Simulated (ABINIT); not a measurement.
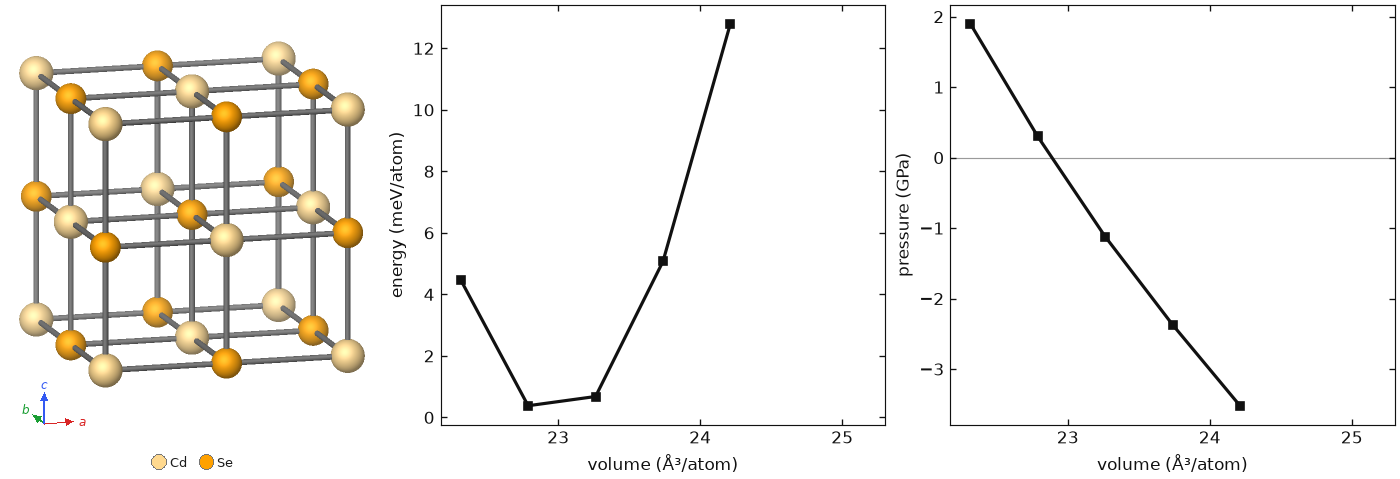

The picture above shows the energy and pressure against volume for CdSe, space group Fm-3m (No. 225). The conventional cell is drawn beside the plot.

Cell as given: a = 4.064 Å, b = 4.064 Å, c = 4.064 Å, α = 60.00°, β = 60.00°, γ = 60.00°; 2 atoms.

Method: plane-wave DFT, no spin polarisation; energies at scaled volumes of the given cell, shape and fractions fixed, counted from the fit's minimum, third-order Birch-Murnaghan fit (ABINIT 10.8.3). Level: r2SCAN.

- k mesh: 8×8×8
- occupations: Fermi–Dirac
- smearing width: 0.05 eV
- potentials: JTH PAW PBE v2.0
- wave cutoff: 707.5 eV
- program settings: ecut fine grid 1306.15 eV

The points at volume 24.69 Å³/atom and 25.16 Å³/atom are left out of the plot. What values does the calculation give there?

```csv
volume (Å³/atom),energy (meV/atom),pressure (GPa)
24.69,23.84,-4.50
25.16,37.61,-5.38
```

Keep in mind: pressures at fixed basis lie under the slope of the energies.

Cost: the r2SCAN equation of state behind this (2 atoms in its input) took 12 min on one thread of Arm Neoverse V1. The command was `abinit run.abi > log 2>&1`. The host was shared, so the time is rough.
